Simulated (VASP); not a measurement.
# MnNi3: magnetic orders, part 4 of 4

Aim: compare collinear orders of MnNi3. The start is a cell from a database of measured crystal structures.

VASP 6.6.1, plane waves and PAW; the level of theory is named at each step.

Still holding for the runs below: The k-mesh is coarse for a metal.

So far. Step 5 (Magnetic order, start order ferri 3, signs ++-+): The largest moment at the end is 3.82 μB, and the moments of the cell sum to 5.82 μB. Step 7 (No spin polarisation): Energy at zero smearing: -14.83727 eV.

**9. Magnetic order, bad settings**

This step: PBEsol, DFT+U (Mn d 2 eV, Ni d 5 eV), spin-polarised, from parallel moments; plane waves and PAW (Ni, Mn) (VASP 6.6.1).

As a lesson, the run is repeated with a fault in its input.

The input, INCAR:

```
SYSTEM = MnNi3
PREC = Accurate
ENCUT = 350
EDIFF = 1E-14
NELM = 78
ISMEAR = 0
SIGMA = 0.05
LREAL = .FALSE.
ALGO = Fast
GGA = PS
NBANDS = 31
ISPIN = 2
MAGMOM = 1 1 1 4
LDAU = .TRUE.
LDAUTYPE = 2
LDAUL = 2 2
LDAUU = 5 2
LDAUJ = 0 0
LDAUPRINT = 1
LASPH = .TRUE.
LMAXMIX = 4
LORBIT = 11
LWAVE = .FALSE.
LCHARG = .FALSE.
KPAR = 2
```

The input, POSCAR:

```
MnNi3
1.0
    3.5930000000      0.0000000000      0.0000000000
    0.0000000000      3.5930000000      0.0000000000
    0.0000000000      0.0000000000      3.5930000000
Ni Mn
3 1
Direct
    0.5000000000      0.5000000000      0.0000000000
    0.5000000000      0.0000000000      0.5000000000
    0.0000000000      0.5000000000      0.5000000000
    0.0000000000      0.0000000000      0.0000000000
```

The input, KPOINTS:

```
Automatic mesh
0
Gamma
6 6 6
0 0 0
```

The projector-augmented-wave data sets are Ni and Mn (PBE family, release 64).

The run is started by

```bash
$ mpirun -np 2 vasp_std
```

Log:

```text
[... set-up lines as in an earlier step ...]
 entering main loop
       N       E                     dE             d eps       ncg     rms          rms(c)
DAV:   1     0.204684460654E+03    0.20468E+03   -0.12661E+04  2648   0.126E+03
DAV:   2    -0.641410127086E+01   -0.21110E+03   -0.19731E+03  2487   0.266E+02
DAV:   3    -0.203842770543E+02   -0.13970E+02   -0.13456E+02  2872   0.935E+01
DAV:   4    -0.205822323406E+02   -0.19796E+00   -0.19784E+00  2828   0.113E+01
[...]
RMM:  16    -0.180267042184E+02   -0.15579E-04   -0.92823E-05  3216   0.612E-02    0.196E-02
RMM:  17    -0.180267076111E+02   -0.33927E-05   -0.21473E-05  3571   0.255E-02    0.104E-02
RMM:  18    -0.180267095236E+02   -0.19125E-05   -0.38833E-06  3344   0.144E-02    0.451E-03
WARNING in EDDRMM: call to ZHEGV failed, returncode =   8  4     31
RMM:  19    -0.180267097352E+02   -0.21161E-06   -0.13339E-06  3593   0.650E-03    0.254E-03
RMM:  20    -0.180267098809E+02   -0.14576E-06   -0.25112E-07  3862   0.259E-03    0.157E-03
WARNING in EDDRMM: call to ZHEGV failed, returncode =   6  3     31
RMM:  21    -0.180267099494E+02   -0.68409E-07   -0.39943E-08  3248   0.135E-03    0.770E-04
 num prob WARNING in EDDRMM: call to ZHEGV failed, returncode =   8  4     25
RMM:  22    -0.180267099291E+02    0.20230E-07   -0.15596E-08  3374   0.889E-04    0.347E-04
 num prob WARNING in EDDRMM: call to ZHEGV failed, returncode =   8  4     25
WARNING in EDDRMM: call to ZHEGV failed, returncode =   8  4     30
WARNING in EDDRMM: call to ZHEGV failed, returncode =   8  4     27
WARNING in EDDRMM: call to ZHEGV failed, returncode =   6  3     17
WARNING in EDDRMM: call to ZHEGV failed, returncode =   8  4     27
RMM:  23    -0.180267099164E+02    0.12717E-07   -0.55695E-09  3822   0.355E-04    0.122E-04
WARNING in EDDRMM: call to ZHEGV failed, returncode =   6  3      1
WARNING in EDDRMM: call to ZHEGV failed, returncode =   6  3      3
WARNING in EDDRMM: call to ZHEGV failed, returncode =   6  3     27
WARNING in EDDRMM: call to ZHEGV failed, returncode =   6  3     28
WARNING in EDDRMM: call to ZHEGV failed, returncode =   8  4     30
WARNING in EDDRMM: call to ZHEGV failed, returncode =   6  3      1
WARNING in EDDRMM: call to ZHEGV failed, returncode =   6  3      8
WARNING in EDDRMM: call to ZHEGV failed, returncode =   8  4     25
WARNING in EDDRMM: call to ZHEGV failed, returncode =   8  4     28
WARNING in EDDRMM: call to ZHEGV failed, returncode =   6  3      2
WARNING in EDDRMM: call to ZHEGV failed, returncode =   6  3     10
WARNING in EDDRMM: call to ZHEGV failed, returncode =   6  3     20
WARNING in EDDRMM: call to ZHEGV failed, returncode =   8  4     29
WARNING in EDDRMM: call to ZHEGV failed, returncode =   8  4     25
WARNING in EDDRMM: call to ZHEGV failed, returncode =   6  3      1
WARNING in EDDRMM: call to ZHEGV failed, returncode =   6  3     27
[...]
WARNING in EDDRMM: call to ZHEGV failed, returncode =   6  3     30
WARNING in EDDRMM: call to ZHEGV failed, returncode =   8  4      2
WARNING in EDDRMM: call to ZHEGV failed, returncode =   8  4     17
WARNING in EDDRMM: call to ZHEGV failed, returncode =   8  4     18
WARNING in EDDRMM: call to ZHEGV failed, returncode =   8  4      9
WARNING in EDDRMM: call to ZHEGV failed, returncode =   8  4     11
WARNING in EDDRMM: call to ZHEGV failed, returncode =   8  4     15
WARNING in EDDRMM: call to ZHEGV failed, returncode =   8  4     20
WARNING in EDDRMM: call to ZHEGV failed, returncode =   8  4     21
WARNING in EDDRMM: call to ZHEGV failed, returncode =   8  4     22
WARNING in EDDRMM: call to ZHEGV failed, returncode =   8  4      2
WARNING in EDDRMM: call to ZHEGV failed, returncode =   6  3     13
WARNING in EDDRMM: call to ZHEGV failed, returncode =   6  3     17
WARNING in EDDRMM: call to ZHEGV failed, returncode =   8  4     15
WARNING in EDDRMM: call to ZHEGV failed, returncode =   8  4     18
WARNING in EDDRMM: call to ZHEGV failed, returncode =   8  4     19
WARNING in EDDRMM: call to ZHEGV failed, returncode =   8  4     17
WARNING in EDDRMM: call to ZHEGV failed, returncode =   8  4      5
WARNING in EDDRMM: call to ZHEGV failed, returncode =   8  4     17
RMM:  73    -0.180042232924E+02   -0.89961E-05   -0.55402E-06  4845   0.114E-03    0.214E-01
WARNING in EDDRMM: call to ZHEGV failed, returncode =   8  4     14
WARNING in EDDRMM: call to ZHEGV failed, returncode =   8  4     15
WARNING in EDDRMM: call to ZHEGV failed, returncode =   8  4     14
RMM:  74    -0.180042655326E+02   -0.42240E-04   -0.11112E-06  4955   0.512E-03    0.212E-01
RMM:  75    -0.180044296360E+02   -0.16410E-03   -0.90967E-06  4960   0.242E-02    0.191E-01
RMM:  76    -0.180046634558E+02   -0.23382E-03   -0.45224E-05  4960   0.553E-02    0.148E-01
RMM:  77    -0.180047577443E+02   -0.94289E-04   -0.40235E-05  4960   0.522E-02    0.121E-01
WARNING in EDDRMM: call to ZHEGV failed, returncode =   8  4     19
RMM:  78    -0.180047619409E+02   -0.41965E-05   -0.92183E-06  4958   0.250E-02
 -----------------------------------------------------------------------------
|                                                                             |
|           W    W    AA    RRRRR   N    N  II  N    N   GGGG   !!!           |
|           W    W   A  A   R    R  NN   N  II  NN   N  G    G  !!!           |
|           W    W  A    A  R    R  N N  N  II  N N  N  G       !!!           |
|           W WW W  AAAAAA  RRRRR   N  N N  II  N  N N  G  GGG   !            |
|           WW  WW  A    A  R   R   N   NN  II  N   NN  G    G                |
|           W    W  A    A  R    R  N    N  II  N    N   GGGG   !!!           |
|                                                                             |
|     The electronic self-consistency was not achieved in the given           |
|     number of steps (NELM). The forces and other quantities evaluated       |
|     might not be reliable so examine the results carefully. If you find     |
|     spurious results, we suggest increasing NELM, if you were close to      |
|     convergence or switching to a different ALGO or adjusting the           |
|     density mixing parameters otherwise.                                    |
|                                                                             |
 -----------------------------------------------------------------------------

   1 F= -.18004762E+02 E0= -.18003595E+02  d E =-.233304E-02  mag=     5.7685
```

The job ended after 2 min (2 MPI ranks of AMD EPYC 7R43, shared host; peak memory 0.27 GiB).

Parts of OUTCAR (step 9):

```text
atom =   1  type =  1  l = 2

 onsite density matrix

spin component  1

  0.9192 -0.0000  0.0000 -0.0000 -0.0000
 -0.0000  0.9328  0.0000 -0.0000  0.0000
  0.0000  0.0000  0.9334  0.0000 -0.0000
 -0.0000 -0.0000  0.0000  0.9328  0.0000
 -0.0000  0.0000 -0.0000  0.0000  0.9364

spin component  2

  0.8966 -0.0000 -0.0000 -0.0000  0.0000
 -0.0000  0.6101 -0.0000  0.0000  0.0000
 -0.0000 -0.0000  0.9232 -0.0000 -0.0000
 -0.0000  0.0000 -0.0000  0.6101  0.0000
  0.0000  0.0000 -0.0000  0.0000  0.8461

 occupancies and eigenvectors

  o =  0.6101  v =  0.0000  0.0000  0.0000  0.0000  0.0000  0.0000  0.9998  0.0000 -0.0212 -0.0000      0.0000  0.0000  0.0000  0.0000  0.0000  0.0000  0.0000  0.0000  0.0000  0.0000
  o =  0.6101  v =  0.0000  0.0000  0.0000  0.0000  0.0000  0.0000  0.0212  0.0000  0.9998 -0.0000      0.0000  0.0000  0.0000  0.0000  0.0000  0.0000  0.0000  0.0000  0.0000  0.0000
  o =  0.8461  v =  0.0000  0.0000  0.0000  0.0000  0.0000  0.0000 -0.0000 -0.0000 -0.0000 -1.0000      0.0000  0.0000  0.0000  0.0000  0.0000  0.0000  0.0000  0.0000  0.0000  0.0000
  o =  0.8966  v =  0.0000  0.0000  0.0000  0.0000  0.0000 -1.0000  0.0000 -0.0000  0.0000 -0.0000      0.0000  0.0000  0.0000  0.0000  0.0000  0.0000  0.0000  0.0000  0.0000  0.0000
  o =  0.9192  v =  1.0000  0.0000 -0.0000  0.0000  0.0000  0.0000  0.0000  0.0000  0.0000  0.0000      0.0000  0.0000  0.0000  0.0000  0.0000  0.0000  0.0000  0.0000  0.0000  0.0000
  o =  0.9232  v =  0.0000  0.0000  0.0000  0.0000  0.0000  0.0000  0.0000 -1.0000  0.0000  0.0000      0.0000  0.0000  0.0000  0.0000  0.0000  0.0000  0.0000  0.0000  0.0000  0.0000
  o =  0.9328  v =  0.0000 -0.0035  0.0000 -1.0000  0.0000  0.0000  0.0000  0.0000  0.0000  0.0000      0.0000  0.0000  0.0000  0.0000  0.0000  0.0000  0.0000  0.0000  0.0000  0.0000
  o =  0.9328  v =  0.0000 -1.0000  0.0000  0.0035  0.0000  0.0000  0.0000  0.0000  0.0000  0.0000      0.0000  0.0000  0.0000  0.0000  0.0000  0.0000  0.0000  0.0000  0.0000  0.0000
  o =  0.9334  v =  0.0000  0.0000  1.0000  0.0000  0.0000  0.0000  0.0000  0.0000  0.0000  0.0000      0.0000  0.0000  0.0000  0.0000  0.0000  0.0000  0.0000  0.0000  0.0000  0.0000
  o =  0.9364  v = -0.0000  0.0000 -0.0000  0.0000  1.0000  0.0000  0.0000  0.0000  0.0000  0.0000      0.0000  0.0000  0.0000  0.0000  0.0000  0.0000  0.0000  0.0000  0.0000  0.0000

atom =   2  type =  1  l = 2

 onsite density matrix

spin component  1

  0.9328  0.0000 -0.0000 -0.0000  0.0000
  0.0000  0.9328 -0.0000 -0.0000 -0.0000
 -0.0000 -0.0000  0.9356  0.0000 -0.0013
 -0.0000 -0.0000  0.0000  0.9192 -0.0000
  0.0000 -0.0000 -0.0013 -0.0000  0.9341

spin component  2

  0.6101 -0.0000  0.0000  0.0000  0.0000
 -0.0000  0.6101 -0.0000  0.0000  0.0000
  0.0000 -0.0000  0.8654  0.0000  0.0334
  0.0000  0.0000  0.0000  0.8966  0.0000
  0.0000  0.0000  0.0334  0.0000  0.9039

[...]
o =  0.8707  v =  1.0000 -0.0087  0.0000 -0.0044 -0.0000  0.0000  0.0000  0.0000  0.0000  0.0000      0.0000  0.0000  0.0000  0.0000  0.0000  0.0000  0.0000  0.0000  0.0000  0.0000
  o =  0.8707  v =  0.0045  0.0127 -0.0000  0.9999  0.0000  0.0000  0.0000  0.0000  0.0000  0.0000      0.0000  0.0000  0.0000  0.0000  0.0000  0.0000  0.0000  0.0000  0.0000  0.0000
  o =  0.8707  v =  0.0086  0.9999 -0.0000 -0.0128  0.0000  0.0000  0.0000  0.0000  0.0000  0.0000      0.0000  0.0000  0.0000  0.0000  0.0000  0.0000  0.0000  0.0000  0.0000  0.0000
  o =  0.8816  v = -0.0000  0.0000 -0.0113  0.0000 -0.9999  0.0000  0.0000  0.0000  0.0000  0.0000      0.0000  0.0000  0.0000  0.0000  0.0000  0.0000  0.0000  0.0000  0.0000  0.0000
  o =  0.8816  v =  0.0000 -0.0000 -0.9999 -0.0000  0.0113  0.0000  0.0000  0.0000  0.0000  0.0000      0.0000  0.0000  0.0000  0.0000  0.0000  0.0000  0.0000  0.0000  0.0000  0.0000

 spin component 1
 k-point     1 :       0.0000    0.0000    0.0000
  band No.  band energies     occupation
    ...
     17       6.1741      1.00000
     18       6.1741      1.00000
     19       6.5976      1.00000
     20       6.5976      1.00000
     21       6.5976      1.00000
     22      10.3166      0.00000
     23      10.3166      0.00000
     24      10.3166      0.00000
     25      16.1989      0.00000
     26      16.1989      0.00000
    ...

 k-point     2 :       0.1667    0.0000    0.0000
  band No.  band energies     occupation
    ...
     16       5.8693      1.00000
     17       6.0277      1.00000
     18       6.0932      1.00000
     19       6.2235      1.00000
     20       6.2235      1.00000
     21       8.6907      0.00000
     22      11.1267      0.00000
     23      11.1267      0.00000
     24      16.3058      0.00000
     25      16.3665      0.00000
    ...

  Total       -3.9660785     -3.9660785     -3.9660785     -0.0000000      0.0000000     -0.0000000
  in kB     -136.9935852   -136.9935852   -136.9935852     -0.0000000      0.0000000     -0.0000000
  external PRESSURE =    -136.9935852 kB  Pullay stress =       0.0000000 kB

 POSITION                                       TOTAL-FORCE (eV/Angst)
 -----------------------------------------------------------------------------------
      1.79650      1.79650      0.00000         0.000000      0.000000      0.000000
      1.79650      0.00000      1.79650         0.000000      0.000000      0.000000
      0.00000      1.79650      1.79650         0.000000      0.000000      0.000000
      0.00000      0.00000      0.00000         0.000000      0.000000      0.000000
 -----------------------------------------------------------------------------------
    total drift:                                0.000000      0.000000     -0.000000

  FREE ENERGIE OF THE ION-ELECTRON SYSTEM (eV)
  ---------------------------------------------------
  free  energy   TOTEN  =       -18.0047619409 eV

  energy  without entropy=      -18.0024288959  energy(sigma->0) =      -18.00359542

 magnetization (x)
# of ion       s       p       d       tot
------------------------------------------
    1       -0.035  -0.059   0.771   0.677
    2       -0.035  -0.059   0.771   0.677
    3       -0.035  -0.059   0.771   0.677
    4        0.018  -0.001   3.785   3.802
--------------------------------------------------
tot         -0.087  -0.178   6.098   5.834

[... 7 parts as in an earlier step ...]

[... 17 further parts left out ...]
[key lines of the parts left out:]
E-fermi :   7.3845
```

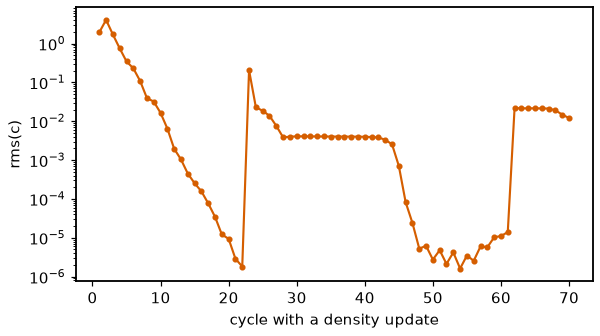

The change of the charge density, rms(c), over the last cycles.

The electronic loop ended without reaching EDIFF, so its numbers are not used.

At the end rms(c) stands at 1e-02, with no steady fall over the second half of the cycles shown.

The fault in the input: threshold below the noise (EDIFF = 1e-14). An EDIFF of 1E-06 to 1E-08 can be reached; this one can't.

**10. What came out**

```
mean moment in the lowest run : 1.47 μB
```

What this shows: The lowest run started as fm and holds 1.47 μB on average over the atoms that were given a moment; the next state, from ferri 1, lies 122.3 meV a magnetic atom higher. The starts fm and ferri 3 ended within 0.5 meV of each other, with moments of like size, so they probably reached one state. It ends with the signs ++++ and a net moment of 5.82 μB a cell: all moments parallel. The starts ferri 3 ended with other signs than typed, or lost moments. The cell was not relaxed for each state; their pressures run from -15.1 to -13.0 GPa, which can move the order. On this k mesh the moments and energy differences of a metal are not converged, and no denser mesh was tried, so the order found is tentative. Only these collinear orders were tried, and their comparison leaves spin-orbit coupling out. U on a cell of metallic elements alone is a test of sensitivity more than a model of the material.

[Lines on the potential files, build, host, timing and source positions are cut from VASP's logs without a mark.]

[Logs are printed without paths, hosts, clocks, repeated set-up lines and the standing remarks that a program may print on its own settings, such as how far it seeks lower states.]

[Hosts, paths, dates, database ids (printed as entryN), source tags and the programs' standing remarks are cut or masked in the printed files.]

[Runs that stopped without an error message from VASP are left out.]

[In band tables of VASP the shares of atoms and orbitals are scaled to a sum of 1 inside the atoms' spheres.]
